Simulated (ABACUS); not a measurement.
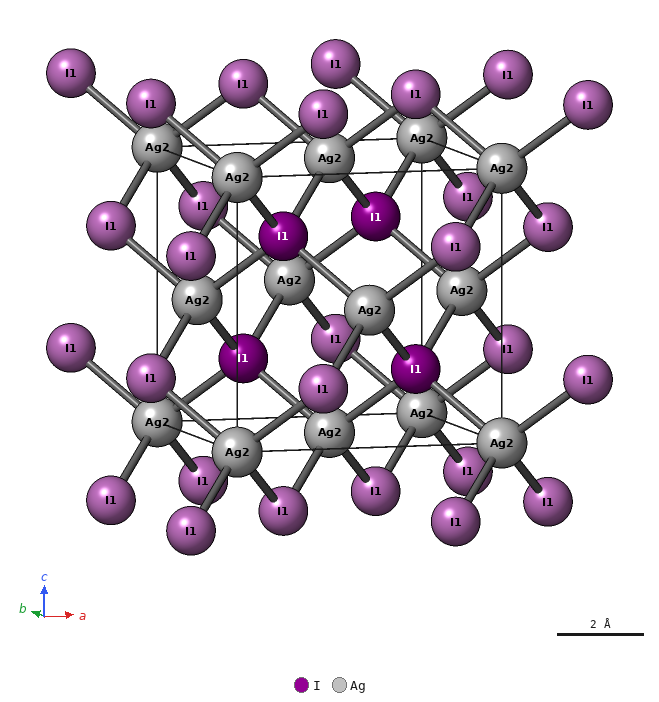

*The structure (ball-and-stick view of the cell 4 times as large as that of the calculation, set on its symmetry axes, seen slightly off an axis; neighbours outside the cell are drawn fainter; atoms are numbered from 1 in the order of the input).*

Near neighbours in the crystal (not all of them lie inside the picture): I has 4 Ag at 2.80 Å; Ag has 4 I at 2.80 Å.

**Run report: AgI, band-structure run (part 1 of 2)**

- system: AgI (F-43m, 2 atoms in the cell)
- method: Kohn-Sham DFT of a periodic cell, PBE, PseudoDojo NC SR 0.5 PBE standard, no spin polarisation (ABACUS 3.10.1)

The structure derives from an entry of the Crystallography Open Database.

## The input
```python
"""ABACUS run from a structure file: ASE reads it, the script writes STRU, KPT and INPUT."""
import re
import subprocess
import spglib
from ase import Atoms
from ase.io import read
from ase.units import Bohr

atoms = read("AgI.cif")
cell, frac, numbers = spglib.standardize_cell((atoms.cell[:], atoms.get_scaled_positions(), atoms.numbers), to_primitive=True, symprec=1e-4)
atoms = Atoms(numbers=numbers, cell=cell, scaled_positions=frac, pbc=True)  # the primitive cell
atoms = atoms[(-atoms.numbers).argsort(kind="stable")]  # ABACUS lists atoms element by element
pseudo = {'I': 'I.upf', 'Ag': 'Ag.upf'}
orbital = {'I': 'I_confined-atom_8au_1s1p.orb', 'Ag': 'Ag_confined-atom_7au_2s1p1d.orb'}
magmoms = None
kmesh = [6, 6, 6]
params = {
    'suffix': 'AgI',
    'calculation': 'scf',
    'basis_type': 'lcao',
    'pseudo_dir': './',
    'orbital_dir': './',
    'symmetry': 1,
    'dft_functional': 'pbe',
    'ecutwfc': 100,
    'pseudo_rcut': 10,
    'nspin': 1,
    'nbands': 14,
    'ks_solver': 'genelpa',
    'smearing_method': 'fd',
    'smearing_sigma': 0.00367493,
    'scf_thr': 1e-07,
    'scf_nmax': 100,
    'mixing_type': 'broyden',
    'mixing_beta': 0.7,
    'cal_force': 1,
    'cal_stress': 1,
    'out_mul': 1,
    'out_chg': 1,
}

symbols = atoms.get_chemical_symbols()
elements = list(dict.fromkeys(symbols))
lines = ["ATOMIC_SPECIES"] + [f"{e} {atoms.get_masses()[symbols.index(e)]:.4f} {pseudo[e]}" for e in elements]
if orbital:
    lines += ["", "NUMERICAL_ORBITAL"] + [orbital[e] for e in elements]
lines += ["", "LATTICE_CONSTANT", f"{1 / Bohr:.10f}", "", "LATTICE_VECTORS"]
lines += [" ".join(f"{x:.10f}" for x in v) for v in atoms.cell]
lines += ["", "ATOMIC_POSITIONS", "Direct"]
for e in elements:
    lines += ["", e, "0.0", str(symbols.count(e))]
    for i, p in enumerate(atoms.get_scaled_positions(wrap=False)):
        if symbols[i] == e:
            mag = "" if magmoms is None else " mag " + " ".join(str(x) for x in (magmoms[i] if isinstance(magmoms[i], list) else [magmoms[i]]))
            lines.append(" ".join(f"{x:.10f}" for x in p) + " 1 1 1" + mag)
open("STRU", "w").write("\n".join(lines) + "\n")
open("KPT", "w").write("K_POINTS\n0\nGamma\n%d %d %d 0 0 0\n" % tuple(kmesh))
open("INPUT", "w").write("INPUT_PARAMETERS\n" + "".join(f"{k:<20s}{v}\n" for k, v in params.items()))

done = subprocess.run(['mpirun', '-np', '4', 'abacus'])
if done.returncode:
    raise SystemExit(done.returncode)
log = open("OUT.AgI/running_scf.log").read()
print("final energy (eV):", re.findall(r"FINAL_ETOT_IS (\S+)", log))
```

## File AgI.cif
```
data_AgI
_cell_length_a 6.47300000
_cell_length_b 6.47300000
_cell_length_c 6.47300000
_cell_angle_alpha 90.00000000
_cell_angle_beta 90.00000000
_cell_angle_gamma 90.00000000
_space_group_name_H-M_alt 'F-43m'
_space_group_name_Hall 'F -4 2 3'
_space_group_IT_number 216
loop_
_space_group_symop_operation_xyz
'x,y,z'
'y,-x,-z'
'-x,-y,z'
'-y,x,-z'
'x,-y,-z'
'y,x,z'
'-x,y,-z'
'-y,-x,z'
'z,x,y'
'-z,y,-x'
'z,-x,-y'
'-z,-y,x'
'-z,x,-y'
'z,y,x'
'-z,-x,y'
'z,-y,-x'
'y,z,x'
'-x,-z,y'
'-y,z,-x'
'x,-z,-y'
'-y,-z,x'
'x,z,y'
'y,-z,-x'
'-x,z,-y'
'x,y+1/2,z+1/2'
'y,-x+1/2,-z+1/2'
'-x,-y+1/2,z+1/2'
'-y,x+1/2,-z+1/2'
'x,-y+1/2,-z+1/2'
'y,x+1/2,z+1/2'
'-x,y+1/2,-z+1/2'
'-y,-x+1/2,z+1/2'
'z,x+1/2,y+1/2'
'-z,y+1/2,-x+1/2'
'z,-x+1/2,-y+1/2'
'-z,-y+1/2,x+1/2'
'-z,x+1/2,-y+1/2'
'z,y+1/2,x+1/2'
'-z,-x+1/2,y+1/2'
'z,-y+1/2,-x+1/2'
'y,z+1/2,x+1/2'
'-x,-z+1/2,y+1/2'
'-y,z+1/2,-x+1/2'
'x,-z+1/2,-y+1/2'
'-y,-z+1/2,x+1/2'
'x,z+1/2,y+1/2'
'y,-z+1/2,-x+1/2'
'-x,z+1/2,-y+1/2'
'x+1/2,y,z+1/2'
'y+1/2,-x,-z+1/2'
'-x+1/2,-y,z+1/2'
'-y+1/2,x,-z+1/2'
'x+1/2,-y,-z+1/2'
'y+1/2,x,z+1/2'
'-x+1/2,y,-z+1/2'
'-y+1/2,-x,z+1/2'
'z+1/2,x,y+1/2'
'-z+1/2,y,-x+1/2'
'z+1/2,-x,-y+1/2'
'-z+1/2,-y,x+1/2'
'-z+1/2,x,-y+1/2'
'z+1/2,y,x+1/2'
'-z+1/2,-x,y+1/2'
'z+1/2,-y,-x+1/2'
'y+1/2,z,x+1/2'
'-x+1/2,-z,y+1/2'
'-y+1/2,z,-x+1/2'
'x+1/2,-z,-y+1/2'
'-y+1/2,-z,x+1/2'
'x+1/2,z,y+1/2'
'y+1/2,-z,-x+1/2'
'-x+1/2,z,-y+1/2'
'x+1/2,y+1/2,z'
'y+1/2,-x+1/2,-z'
'-x+1/2,-y+1/2,z'
'-y+1/2,x+1/2,-z'
'x+1/2,-y+1/2,-z'
'y+1/2,x+1/2,z'
'-x+1/2,y+1/2,-z'
'-y+1/2,-x+1/2,z'
'z+1/2,x+1/2,y'
'-z+1/2,y+1/2,-x'
'z+1/2,-x+1/2,-y'
'-z+1/2,-y+1/2,x'
'-z+1/2,x+1/2,-y'
'z+1/2,y+1/2,x'
'-z+1/2,-x+1/2,y'
'z+1/2,-y+1/2,-x'
'y+1/2,z+1/2,x'
'-x+1/2,-z+1/2,y'
'-y+1/2,z+1/2,-x'
'x+1/2,-z+1/2,-y'
'-y+1/2,-z+1/2,x'
'x+1/2,z+1/2,y'
'y+1/2,-z+1/2,-x'
'-x+1/2,z+1/2,-y'
loop_
_atom_site_label
_atom_site_type_symbol
_atom_site_symmetry_multiplicity
_atom_site_Wyckoff_symbol
_atom_site_fract_x
_atom_site_fract_y
_atom_site_fract_z
_atom_site_occupancy
I1 I 4 c 0.2500000000 0.2500000000 0.2500000000 1
Ag1 Ag 4 a 0.0000000000 0.0000000000 0.0000000000 1
```

## File INPUT
```
INPUT_PARAMETERS
suffix              AgI
calculation         scf
basis_type          lcao
pseudo_dir          ./
orbital_dir         ./
symmetry            1
dft_functional      pbe
ecutwfc             100
pseudo_rcut         10
nspin               1
nbands              14
ks_solver           genelpa
smearing_method     fd
smearing_sigma      0.00367493
scf_thr             1e-07
scf_nmax            100
mixing_type         broyden
mixing_beta         0.7
cal_force           1
cal_stress          1
out_mul             1
out_chg             1
```

## File STRU
```
ATOMIC_SPECIES
I 126.9045 I.upf
Ag 107.8682 Ag.upf

NUMERICAL_ORBITAL
I_confined-atom_8au_1s1p.orb
Ag_confined-atom_7au_2s1p1d.orb

LATTICE_CONSTANT
1.8897261258

LATTICE_VECTORS
0.0000000000 3.2365000000 3.2365000000
3.2365000000 0.0000000000 3.2365000000
3.2365000000 3.2365000000 0.0000000000

ATOMIC_POSITIONS
Direct

I
0.0
1
0.2500000000 0.2500000000 0.2500000000 1 1 1

Ag
0.0
1
0.0000000000 0.0000000000 -0.0000000000 1 1 1
```

## File KPT
```
K_POINTS
0
Gamma
6 6 6 0 0 0
```

Launch command:
```bash
OMP_NUM_THREADS=1 python run_abacus.py > log
```

## The program's output
```
ABACUS v3.10.1

               Atomic-orbital Based Ab-initio Computation at UStc

 ------------------------------------------------------------------------------------

 READING GENERAL INFORMATION
                           global_out_dir = OUT.AgI/
                           global_in_card = INPUT
                               pseudo_dir = ./
                              orbital_dir = ./
                                    DSIZE = 4
                                    GSIZE = 1

 READING UNITCELL INFORMATION
                                    ntype = 2
                  lattice constant (Bohr) = 1.88973
              lattice constant (Angstrom) = 1

 READING ATOM TYPE 1
                               atom label = I
                      L=0, number of zeta = 1
                      L=1, number of zeta = 1
             number of atom for this type = 1

 READING ATOM TYPE 2
                               atom label = Ag
                      L=0, number of zeta = 2
                      L=1, number of zeta = 1
                      L=2, number of zeta = 1
             number of atom for this type = 1

                        TOTAL ATOM NUMBER = 2
DIRECT COORDINATES
    atom                   x                   y                   z     mag                  vx                  vy                  vz
taud_I1            0.2500000000        0.2500000000        0.2500000000  0.0000        0.0000000000        0.0000000000        0.0000000000
taud_Ag1            0.0000000000        0.0000000000        0.0000000000  0.0000        0.0000000000        0.0000000000        0.0000000000

                          Volume (Bohr^3) = 457.566
                             Volume (A^3) = 67.8042

 Lattice vectors: (Cartesian coordinate: in unit of a_0)
                   +0             +3.2365             +3.2365
              +3.2365                  +0             +3.2365
              +3.2365             +3.2365                  +0
 Reciprocal vectors: (Cartesian coordinate: in unit of 2 pi/a_0)
            -0.154488           +0.154488           +0.154488
            +0.154488           -0.154488           +0.154488
            +0.154488           +0.154488           -0.154488
 The esolver type has been set to : ksdft_lcao

                PAO radial cut off (Bohr) = 10

 Read in pseudopotential file is I.upf
                     pseudopotential type = NC
          exchange-correlation functional = PBE
                 nonlocal core correction = 1
                        valence electrons = 7
                                     lmax = 3
                           number of zeta = 2
                     number of projectors = 8
                           L of projector = 0
                           L of projector = 0
                           L of projector = 1
                           L of projector = 1
                           L of projector = 2
                           L of projector = 2
                           L of projector = 3
                           L of projector = 3
                PAO radial cut off (Bohr) = 10

 Read in pseudopotential file is Ag.upf
                     pseudopotential type = NC
          exchange-correlation functional = PBE
                 nonlocal core correction = 1
                        valence electrons = 19
                                     lmax = 2
                           number of zeta = 4
                     number of projectors = 6
                           L of projector = 0
                           L of projector = 0
                           L of projector = 1
                           L of projector = 1
                           L of projector = 2
                           L of projector = 2
     initial pseudo atomic orbital number = 14

 SETUP THE ELECTRONS NUMBER
             electron number of element I = 7
       total electron number of element I = 7
            electron number of element Ag = 19
      total electron number of element Ag = 19
            AUTOSET number of electrons:  = 26
                           occupied bands = 13
                                   NLOCAL = 14
                                   NBANDS = 14
                                   NBANDS = 14
                                   NLOCAL = 14

%%%%%%%%%%%%%%%%%%%%%%%%%%%%%%%%%%%%%%%%%%%%%%%%%%%%%%%%%%%%%%%%%%%%%%%%%%%%%%%%%%%%%%%%%%%%%%%%%%%%%%%%%%
 Warning: the number of valence electrons in pseudopotential > 11 for Ag: [Kr] 4d10 5s1
 Pseudopotentials with additional electrons can yield (more) accurate outcomes, but may be less efficient.
 If you're confident that your chosen pseudopotential is appropriate, you can safely ignore this warning.
%%%%%%%%%%%%%%%%%%%%%%%%%%%%%%%%%%%%%%%%%%%%%%%%%%%%%%%%%%%%%%%%%%%%%%%%%%%%%%%%%%%%%%%%%%%%%%%%%%%%%%%%%%

 SETUP THE PLANE WAVE BASIS
 energy cutoff for charge/potential (unit:Ry) = 400
            fft grid for charge/potential = [ 60, 60, 60 ]
                        fft grid division = [ 3, 3, 3 ]
        big fft grid for charge/potential = [ 20, 20, 20 ]
                                     nbxx = 2000
                                     nrxx = 54000

 SETUP PLANE WAVES FOR CHARGE/POTENTIAL
                    number of plane waves = 62079
                         number of sticks = 2065

 PARALLEL PW FOR CHARGE/POTENTIAL
     PROC   COLUMNS(POT)             PW
        1            516          15521
        2            517          15521
        3            516          15518
        4            516          15519
 --------------- sum -------------------
        4           2065          62079
                            number of |g| = 504
                                  max |g| = 36.1816
                                  min |g| = 0.190932

----------- Double Check Mixing Parameters Begin ------------
mixing_type: broyden
mixing_beta: 0.7
mixing_gg0: 1
mixing_gg0_min: 0.1
mixing_ndim: 8
----------- Double Check Mixing Parameters End ------------

 LATTICE VECTORS: (CARTESIAN COORDINATE: IN UNIT OF A0)
                   +0             +3.2365             +3.2365
              +3.2365                  +0             +3.2365
              +3.2365             +3.2365                  +0
                       right hand lattice = 1
                                   NORM_A = 4.5771
                                   NORM_B = 4.5771
                                   NORM_C = 4.5771
                           ALPHA (DEGREE) = 60
                           BETA  (DEGREE) = 60
                           GAMMA (DEGREE) = 60

 The lattice vectors have been changed (STRU_SIMPLE.cif)

(for optimal symmetric configuration:)
                             BRAVAIS TYPE = 3
                     BRAVAIS LATTICE NAME = 03. Cubic F (face-centered)
                                    ibrav = 3
                                    IBRAV = 3
                                  BRAVAIS = FACE CENTERED CUBIC
                       LATTICE CONSTANT A = 6.473
Original cell was already a primitive cell.
                        ROTATION MATRICES = 48
              PURE POINT GROUP OPERATIONS = 24
                   SPACE GROUP OPERATIONS = 24
                                       C2 = 3
                                       C3 = 8
                                       C4 = 0
                                       C6 = 0
                                       S1 = 6
                                       S3 = 0
                                       S4 = 6
                                       S6 = 0
                              POINT GROUP = T_d
                                       C2 = 3
                                       C3 = 8
                                       C4 = 0
                                       C6 = 0
                                       S1 = 6
                                       S3 = 0
                                       S4 = 6
                                       S6 = 0
               POINT GROUP IN SPACE GROUP = T_d

 SETUP K-POINTS
                                    nspin = 1
                   Input type of k points = Monkhorst-Pack(Gamma)
                                   nkstot = 216
                       right hand lattice = 1
(for reciprocal lattice: )
                             BRAVAIS TYPE = 2
                     BRAVAIS LATTICE NAME = 02. Cubic I (body-centered)
                                    ibrav = 2
                       right hand lattice = 1
(for k-lattice: )
                             BRAVAIS TYPE = 2
                     BRAVAIS LATTICE NAME = 02. Cubic I (body-centered)
                                    ibrav = 2
                       right hand lattice = 1
                        ROTATION MATRICES = 48
                               nkstot_ibz = 16
K-POINTS REDUCTION ACCORDING TO SYMMETRY
     IBZ    DIRECT_X    DIRECT_Y    DIRECT_Z  WEIGHT  ibz2bz
       1  0.00000000  0.00000000  0.00000000  0.0046       0
       2  0.16666667  0.16666667  0.16666667  0.0370       1
       3  0.33333333  0.33333333  0.33333333  0.0370       2
       4  0.50000000  0.50000000  0.50000000  0.0185       3
       5  0.16666667  0.16666667  0.00000000  0.0278       7
       6  0.33333333  0.33333333  0.16666667  0.1111       8
       7  0.50000000  0.50000000  0.33333333  0.1111       9
       8  0.50000000  0.33333333  0.33333333  0.1111      10
       9  0.33333333  0.16666667  0.16666667  0.0556      11
      10  0.33333333  0.33333333  0.00000000  0.0278      14
      11  0.50000000  0.50000000  0.16666667  0.1111      15
      12 -0.33333333  0.33333333  0.33333333  0.0556      16
      13  0.50000000  0.50000000  0.00000000  0.0139      21
      14  0.50000000  0.33333333  0.16666667  0.1111      51
      15  0.50000000  0.33333333 -0.33333333  0.1111      52
      16  0.50000000  0.33333333 -0.16666667  0.0556      58

                               nkstot now = 16
[... K-POINTS DIRECT COORDINATES: 16 rows ...]

           k-point number in this process = 16
       minimum distributed K point number = 16
[... stars of the k points ...]

[... K-POINTS CARTESIAN COORDINATES: 16 rows ...]

[... K-POINTS DIRECT COORDINATES: 16 rows ...]
```
